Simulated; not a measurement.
# CH₇FOSi₂: a spread of methods and bases

Aim: run CH₇FOSi₂ under a spread of inputs, and see what each costs and gives.

Method: the settings change from run to run; program: unnamed code, Gaussian basis.

## 1. The relaxed structure

The geometry comes from an earlier relaxation with PBE0-D4 in a triple-zeta def2 set; it is a stationary point, not always the lowest conformer.

SMILES `CO[SiH2][SiH2]F`, 12 atoms, charge 0, spin multiplicity 1.

Atoms are counted from 1 here; the program's logs count them from 0.

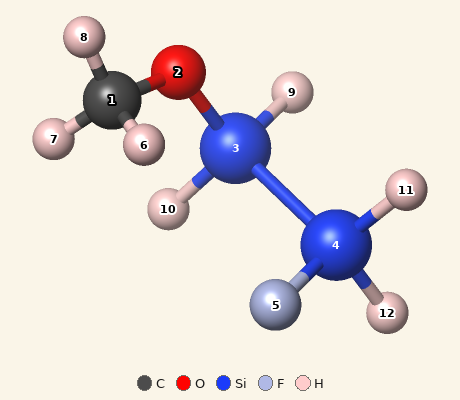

The geometry (carbon dark grey, oxygen red, silicon blue, fluorine light blue, hydrogen pink); atoms are numbered from 1 in the order of the file.

## 2. wB97/cc-pVDZ

Set apart from the defaults: charge +1, multiplicity 2.

The input, in.yaml:

```yaml
crystal:
  periodic: [false, false, false]
  atoms:
    - {symbol: C, position_ang: [-1.578640, 0.238016, 1.179721]}
    - {symbol: O, position_ang: [-0.478128, -0.641354, 1.262235]}
    - {symbol: Si, position_ang: [0.985951, -0.290400, 0.599622]}
    - {symbol: Si, position_ang: [0.889202, -0.151362, -1.749474]}
    - {symbol: F, position_ang: [-0.120139, 1.029068, -2.179518]}
    - {symbol: H, position_ang: [-1.870287, 0.425169, 0.139983]}
    - {symbol: H, position_ang: [-1.357571, 1.199717, 1.656606]}
    - {symbol: H, position_ang: [-2.419886, -0.222575, 1.699420]}
    - {symbol: H, position_ang: [1.900546, -1.395763, 0.983413]}
    - {symbol: H, position_ang: [1.514285, 0.999030, 1.136816]}
    - {symbol: H, position_ang: [0.385960, -1.406468, -2.368860]}
    - {symbol: H, position_ang: [2.225409, 0.161822, -2.325964]}
basis:
  gaussian: {orbitals: cc-pVDZ}
total_charge: 1
magnetization: {spin_polarized: true, initial_magnetization: 1}
hamiltonian: {xc: {name: wB97}}
```

The run is started by

```console
> dft run in.yaml --threads 4 --pin off --events-out ev --progress --plain --max-ram 10444MiB
```

The log of the run:

```text
Functional definition: wB97
  name "wB97"
  cite "Chai & Head-Gordon, J. Chem. Phys. 128, 084106 (2008) doi:10.1063/1.2834918"
  cite "Becke, J. Chem. Phys. 107, 8554 (1997) doi:10.1063/1.475007"
  parameter omega = 0.4/bohr
  parameter cx1 = 1.13116
  parameter cx2 = -2.74915
  parameter cx3 = 12.0900
  parameter cx4 = -5.71642
  parameter css1 = -2.55352
  parameter css2 = 11.8926
  parameter css3 = -26.9452
  parameter css4 = 17.0927
  parameter cos1 = 3.99051
  parameter cos2 = -17.0066
  parameter cos3 = 1.07292
  parameter cos4 = 8.88211
  # The coefficients of nought are those of the uniform gas.
  exchange = spin_sum(e_x_unif_sr(omega)*poly(b97_u_x, 1, cx1, cx2, cx3, cx4)) + exact_x_lr(omega)
  correlation = spin_sum(e_c_pw_same_spin*poly(b97_u_same, 1, css1, css2, css3, css4))
      + integral(e_c_pw_opposite_spin*poly(b97_u_opposite, 1, cos1, cos2, cos3, cos4))
1333 factors; their error is unknown
437 factors; integrals over basis functions are off by at most 2.0e-5 eV
mean field evaluation 1: about -21650.7144 eV, gradient 5.1e1 eV
mean field evaluation 2: about -21641.2202 eV, gradient 7.4e1 eV
mean field evaluation 4: about -21660.5077 eV, gradient 4.8e0 eV
mean field evaluation 8: about -21660.6077 eV, gradient 3.5e-1 eV
mean field evaluation 16: about -21660.5733 eV, gradient 4.8e-3 eV
mean field evaluation 32: about -21660.4263 eV, gradient 2.9e0 eV
mean field -21660.57333328 eV, -796.0113879342 hartree, gradient 2.5e-5 eV, S^2 0.761183; 2 other end points of the search recorded, 0 dependent functions left out
reference -21660.57332267 eV, -796.0113875442 hartree; 29, 28 occupied and 84, 85 virtual orbitals, 1333 factors
Total energy: -21660.57332267 eV, -796.0113875442 hartree
```

Wall time 6 s (4 threads of Intel Xeon 6975P-C, shared host).

⟨S²⟩ 0.761.

## 3. BLYP/def2-TZVPP

in.yaml, as its differences from that of step 2:

```diff
@@ -16,5 +16,4 @@
 basis:
-  gaussian: {orbitals: cc-pVDZ}
-total_charge: 1
-magnetization: {spin_polarized: true, initial_magnetization: 1}
-hamiltonian: {xc: {name: wB97}}
+  gaussian: {orbitals: def2-TZVPP}
+hamiltonian: {xc: {name: BLYP}}
+output: {forces: true}
```

Launched as before.

The log of the run (excerpt; [...] marks lines left out):

```text
Functional definition: BLYP
  name "BLYP"
  cite "Becke, Phys. Rev. A 38, 3098 (1988) doi:10.1103/PhysRevA.38.3098"
  cite "Lee, Yang & Parr, Phys. Rev. B 37, 785 (1988) doi:10.1103/PhysRevB.37.785"
[...]
1476 factors; their error is unknown
[...]
mean field -21674.03276220 eV, -796.5060128239 hartree, gradient 3.2e-5 eV, S^2 0.000000; 0 other end points of the search recorded, 0 dependent functions left out
[...]
reference -21674.03316737 eV, -796.5060277137 hartree; 29, 29 occupied and 246, 246 virtual orbitals, 1476 factors
Total energy: -21674.03316737 eV, -796.5060277137 hartree
Atom 0 at    -1.578640     0.238016     1.179721 Å, force    -0.558995     0.354871     0.005026 eV/Å
Atom 1 at    -0.478128    -0.641354     1.262235 Å, force     0.114209    -0.605310     0.284020 eV/Å
Atom 2 at     0.985951    -0.290400     0.599622 Å, force     0.571403     0.053167    -0.116379 eV/Å
Atom 3 at     0.889202    -0.151362    -1.749474 Å, force     0.442415    -0.482652     0.053060 eV/Å
Atom 4 at    -0.120139     1.029068    -2.179518 Å, force    -0.477180     0.567163    -0.228919 eV/Å
Atom 5 at    -1.870287     0.425169     0.139983 Å, force    -0.083268     0.044907    -0.138642 eV/Å
Atom 6 at    -1.357571     1.199717     1.656606 Å, force     0.001275     0.169612     0.078766 eV/Å
Atom 7 at    -2.419886    -0.222575     1.699420 Å, force    -0.154678    -0.052898     0.081793 eV/Å
Atom 8 at     1.900546    -1.395763     0.983413 Å, force     0.041613    -0.045099     0.032082 eV/Å
Atom 9 at     1.514285     0.999030     1.136816 Å, force     0.042793     0.060755     0.035932 eV/Å
Atom 10 at     0.385960    -1.406468    -2.368860 Å, force    -0.011671    -0.066476    -0.042130 eV/Å
Atom 11 at     2.225409     0.161822    -2.325964 Å, force     0.072085     0.001959    -0.044609 eV/Å
Dipole moment:    -0.008804     0.004022     0.094403 e Å
```

It took 2.7 s on 4 threads of Intel Xeon 6975P-C, shared host.

Largest force 0.776 eV/Å, dipole 0.46 D.

## 4. revPBE0/x2c-TZVPPall

Set apart from the defaults: multiplicity 3, atoms shaken by 0.03 Å, high accuracy, the search for lower states set to off.

The input, in.yaml:

```yaml
crystal:
  periodic: [false, false, false]
  atoms:
    - {symbol: C, position_ang: [-1.572487, 0.308001, 1.216032]}
    - {symbol: O, position_ang: [-0.453524, -0.666963, 1.267375]}
    - {symbol: Si, position_ang: [1.003661, -0.208790, 0.633352]}
    - {symbol: Si, position_ang: [0.913844, -0.141004, -1.765546]}
    - {symbol: F, position_ang: [-0.157557, 1.008169, -2.198690]}
    - {symbol: H, position_ang: [-1.866221, 0.441314, 0.168934]}
    - {symbol: H, position_ang: [-1.326024, 1.178627, 1.655965]}
    - {symbol: H, position_ang: [-2.389677, -0.168271, 1.693933]}
    - {symbol: H, position_ang: [1.877935, -1.448677, 1.020744]}
    - {symbol: H, position_ang: [1.476684, 0.981524, 1.103163]}
    - {symbol: H, position_ang: [0.414183, -1.447795, -2.414195]}
    - {symbol: H, position_ang: [2.241754, 0.199460, -2.335485]}
basis:
  gaussian: {orbitals: x2c-TZVPPall}
magnetization: {spin_polarized: true, initial_magnetization: 2}
hamiltonian: {xc: {name: revPBE0}}
accuracy: high
scf: {lower_state_search: off}
output: {forces: true}
```

Launched as before.

The log of the run (excerpt; [...] marks lines left out):

```text
Functional definition: revPBE0
  name "revPBE0"
  cite "Zhang & Yang, Phys. Rev. Lett. 80, 890 (1998) doi:10.1103/PhysRevLett.80.890"
  cite "Adamo & Barone, J. Chem. Phys. 110, 6158 (1999) doi:10.1063/1.478522"
  cite "Perdew, Burke & Ernzerhof, Phys. Rev. Lett. 77, 3865 (1996) doi:10.1103/PhysRevLett.77.3865"
[...]
4839 factors; integrals over basis functions are off by at most 1.7e-8 eV
[...]
mean field -21701.74194139 eV, -797.5243063770 hartree, gradient 7.2e-8 eV, S^2 2.006181; 0 other end points of the search recorded, 0 dependent functions left out
[...]
reference -21701.74194601 eV, -797.5243065469 hartree; 30, 28 occupied and 245, 247 virtual orbitals, 4839 factors
Total energy: -21701.74194601 eV, -797.5243065469 hartree
Relativity: scalar
Atom 0 at    -1.572487     0.308001     1.216032 Å, force     0.223839    -3.776293    -2.153726 eV/Å
[...]
Atom 4 at    -0.157557     1.008169    -2.198690 Å, force     0.275291     0.007185    -0.088878 eV/Å
Atom 5 at    -1.866221     0.441314     0.168934 Å, force     0.227505     0.199551     0.131606 eV/Å
Atom 6 at    -1.326024     1.178627     1.655965 Å, force     0.934622     3.073140     1.505410 eV/Å
Atom 7 at    -2.389677    -0.168271     1.693933 Å, force    -0.729791    -0.443046     0.746918 eV/Å
Atom 8 at     1.877935    -1.448677     1.020744 Å, force    -0.782281     0.627776    -0.071522 eV/Å
Atom 9 at     1.476684     0.981524     1.103163 Å, force     1.088553     2.579715     0.534760 eV/Å
Atom 10 at     0.414183    -1.447795    -2.414195 Å, force     0.224902     0.578966     0.917408 eV/Å
Atom 11 at     2.241754     0.199460    -2.335485 Å, force    -0.078441     0.610396     0.086261 eV/Å
Dipole moment:    -0.146373     0.119394     0.284795 e Å
Checks for a lower state left out: stability, starts, cluster_reference, orbital_swaps, neighbouring_geometries, increment
```

It took 30 s on 4 threads of Intel Xeon 6975P-C, shared host; peak memory 2.1 GiB.

Largest force 4.353 eV/Å, dipole 1.64 D, ⟨S²⟩ 2.006.

## 5. wB97M-V/cc-pVDZ

Set apart from the defaults: multiplicity 3, restricted open-shell orbitals, a point charge of 0.50 e beside it.

The input, in.yaml:

```yaml
crystal:
  periodic: [false, false, false]
  atoms:
    - {symbol: C, position_ang: [-1.578640, 0.238016, 1.179721]}
    - {symbol: O, position_ang: [-0.478128, -0.641354, 1.262235]}
    - {symbol: Si, position_ang: [0.985951, -0.290400, 0.599622]}
    - {symbol: Si, position_ang: [0.889202, -0.151362, -1.749474]}
    - {symbol: F, position_ang: [-0.120139, 1.029068, -2.179518]}
    - {symbol: H, position_ang: [-1.870287, 0.425169, 0.139983]}
    - {symbol: H, position_ang: [-1.357571, 1.199717, 1.656606]}
    - {symbol: H, position_ang: [-2.419886, -0.222575, 1.699420]}
    - {symbol: H, position_ang: [1.900546, -1.395763, 0.983413]}
    - {symbol: H, position_ang: [1.514285, 0.999030, 1.136816]}
    - {symbol: H, position_ang: [0.385960, -1.406468, -2.368860]}
    - {symbol: H, position_ang: [2.225409, 0.161822, -2.325964]}
basis:
  gaussian: {orbitals: cc-pVDZ, point_charges: [{charge: 0.50, position_ang: [5.787, 0.493, 0.646]}]}
magnetization: {spin_polarized: false, initial_magnetization: 2}
hamiltonian: {xc: {name: wB97M-V}}
```

Launched as before.

The log of the run (excerpt; [...] marks lines left out):

```text
Functional definition: wB97M-V
  name "wB97M-V"
  cite "Mardirossian & Head-Gordon, J. Chem. Phys. 144, 214110 (2016) doi:10.1063/1.4952647"
  cite "Becke, J. Chem. Phys. 107, 8554 (1997) doi:10.1063/1.475007"
  cite "Vydrov & Van Voorhis, J. Chem. Phys. 133, 244103 (2010) doi:10.1063/1.3521275"
  # Of w^i u^j: cxij and so on, Table III.
[...]
  gx(w, u) = 1 - cx + cx01*u + cx10*w
  gss(w, u) = css00 + css04*u^4 + css10*w + css20*w^2 + css43*w^4*u^3
  gos(w, u) = cos00 + cos10*w + (cos20 + cos21*u)*w^2 + (cos60 + cos61*u)*w^6
[...]
      + integral(e_c_pw_mod_opposite_spin*gos(b97_w_opposite, b97_u_opposite)) + vv10(b, c)
1053 factors; integrals over basis functions are off by at most 1.2e-3 eV
352 factors; integrals over basis functions are off by at most 7.5e-6 eV
[...]
mean field -21663.04419734 eV, -796.1021905134 hartree, gradient 4.0e-5 eV, S^2 2.000000; 2 other end points of the search recorded, 0 dependent functions left out
reference -21663.04424654 eV, -796.1021923217 hartree; 30, 28 occupied and 83, 85 virtual orbitals, 1053 factors
Total energy: -21663.04424654 eV, -796.1021923217 hartree
```

It took 9.5 s on 4 threads of Intel Xeon 6975P-C, shared host; peak memory 0.64 GiB.

## 6. MP2/x2c-TZVPPall

Options: density fitting with def2-universal-jkfit, the search for lower states set to light.

in.yaml, as its differences from that of step 5:

```diff
@@ -16,4 +16,5 @@
 basis:
-  gaussian: {orbitals: cc-pVDZ, point_charges: [{charge: 0.50, position_ang: [5.787, 0.493, 0.646]}]}
-magnetization: {spin_polarized: false, initial_magnetization: 2}
-hamiltonian: {xc: {name: wB97M-V}}
+  gaussian: {orbitals: x2c-TZVPPall, fitting: {mean_field: def2-universal-jkfit}}
+hamiltonian: {xc: {name: HF}}
+correlation: {method: mp2}
+scf: {lower_state_search: light}
```

Same command.

The log of the run:

```text
Functional definition: HF
  name "HF"
  cite "Fock, Z. Phys. 61, 126 (1930) doi:10.1007/BF01340294"
  parent pbe
  exchange = exact_x
  correlation = 0
611 factors; integrals over basis functions are off by at most 1.7e0 eV
mean field evaluation 1: about -21647.5170 eV, gradient 4.1e1 eV
mean field evaluation 2: about -21650.2417 eV, gradient 2.7e1 eV
mean field evaluation 4: about -21651.3716 eV, gradient 8.2e-1 eV
mean field -21651.37394400 eV, -795.6733166135 hartree, gradient 1.3e-6 eV, S^2 0.000000; 0 other end points of the search recorded, 0 dependent functions left out
13 core orbitals not correlated: weight in the atoms' cores, before any rotation towards them, 1.000 or more for the frozen orbitals, at most 0.000 for the correlated occupied ones
reference -21651.37394400 eV, -795.6733166135 hartree; 16, 16 occupied and 246, 246 virtual orbitals, 611 factors
second order -24.57894836 eV of doubles, -0.00000000 eV of singles
Total energy: -21675.95289236 eV, -796.5765763055 hartree
Relativity: scalar
```

Wall time 1.9 s (4 threads of Intel Xeon 6975P-C, shared host).

(Part 1 of 2 ends here.)
